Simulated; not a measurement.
**C₄H₃B: single-point calculation**

C₄H₃B, computed with RKS wB97M-V/def2-TZVPP.

The geometry comes from this level: PBE0-D4/def2-TZVP.

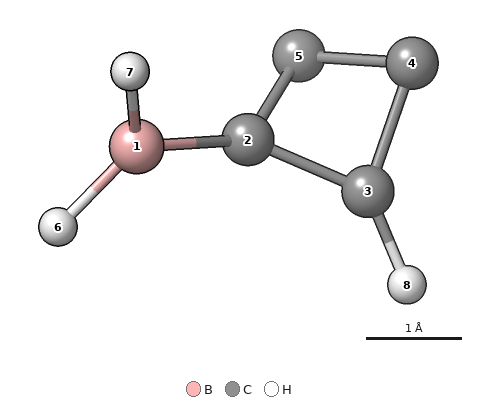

Figure 1. The structure as given in the input (ball-and-stick view, seen at a tilt; atoms are numbered from 1 in the order of the input).

Summary:

```csv
quantity,value
outcome,converged
total energy,−4865.4292 eV
SCF solution under orbital rotations,stable
hardware,"2 threads of Arm Neoverse V1, 23 GiB of memory available, shared host"
wall time,8.5 s (CPU time 16 s)
peak memory,0.39 GiB
```

The input:
```yaml
crystal:
  periodic: [false, false, false]
  atoms:
    - {symbol: B, position_ang: [-0.534775, -0.410329, -1.299458]}
    - {symbol: C, position_ang: [-0.095100, 0.253668, -0.004820]}
    - {symbol: C, position_ang: [0.889209, 0.114266, 0.959090]}
    - {symbol: C, position_ang: [-0.184333, 0.046452, 1.900271]}
    - {symbol: C, position_ang: [-0.634049, 1.118810, 1.039273]}
    - {symbol: H, position_ang: [-0.046363, -0.065586, -2.331678]}
    - {symbol: H, position_ang: [-1.359553, -1.271044, -1.261780]}
    - {symbol: H, position_ang: [1.964966, 0.213762, 0.999101]}
basis:
  gaussian: {orbitals: def2-TZVPP}
hamiltonian: {xc: {name: wB97M-V}}
```

Run as:
```bash
dft run in.yaml --threads 2 --pin off --events-out ev --progress --plain --max-ram 4352MiB
```

Output:
```
Functional definition: wB97M-V
  name "wB97M-V"
  cite "Mardirossian & Head-Gordon, J. Chem. Phys. 144, 214110 (2016) doi:10.1063/1.4952647"
  cite "Becke, J. Chem. Phys. 107, 8554 (1997) doi:10.1063/1.475007"
  cite "Vydrov & Van Voorhis, J. Chem. Phys. 133, 244103 (2010) doi:10.1063/1.3521275"
  # Of w^i u^j: cxij and so on, Table III.
  parameter omega = 0.3/bohr
  parameter cx = 0.15
  parameter cx01 = 1.007
  parameter cx10 = 0.259
  parameter css00 = 0.443
  parameter css04 = -1.437
  parameter css10 = -4.535
  parameter css20 = -3.390
  parameter css43 = 4.278
  parameter cos00 = 1.000
  parameter cos10 = 1.358
  parameter cos20 = 2.924
  parameter cos21 = -8.812
  parameter cos60 = -1.390
  parameter cos61 = 9.142
  parameter b = 6.0
  parameter c = 0.01
  gx(w, u) = 1 - cx + cx01*u + cx10*w
  gss(w, u) = css00 + css04*u^4 + css10*w + css20*w^2 + css43*w^4*u^3
  gos(w, u) = cos00 + cos10*w + (cos20 + cos21*u)*w^2 + (cos60 + cos61*u)*w^6
  exchange = spin_sum(e_x_unif_sr(omega)*gx(b97_w, b97_u_x)) + cx*exact_x_sr(omega) + exact_x_lr(omega)
  correlation = spin_sum(e_c_pw_mod_same_spin*gss(b97_w, b97_u_same))
      + integral(e_c_pw_mod_opposite_spin*gos(b97_w_opposite, b97_u_opposite)) + vv10(b, c)
1066 factors; their error is unknown
265 factors; integrals over basis functions are off by at most 1.3e-5 eV
mean field evaluation 1: about -4863.1715 eV, gradient 2.9e1 eV
mean field evaluation 2: about -4864.6841 eV, gradient 1.8e1 eV
mean field evaluation 4: about -4865.4384 eV, gradient 1.1e0 eV
mean field evaluation 8: about -4865.4485 eV, gradient 5.3e-2 eV
mean field evaluation 16: about -4865.4291 eV, gradient 4.1e-4 eV
mean field -4865.42911625 eV, -178.8012221158 hartree, gradient 4.0e-5 eV, S^2 0.000000; 0 other end points of the search recorded, 0 dependent functions left out
reference -4865.42916602 eV, -178.8012239448 hartree; 16, 16 occupied and 181, 181 virtual orbitals, 1066 factors
Total energy: -4865.42916602 eV, -178.8012239448 hartree
```
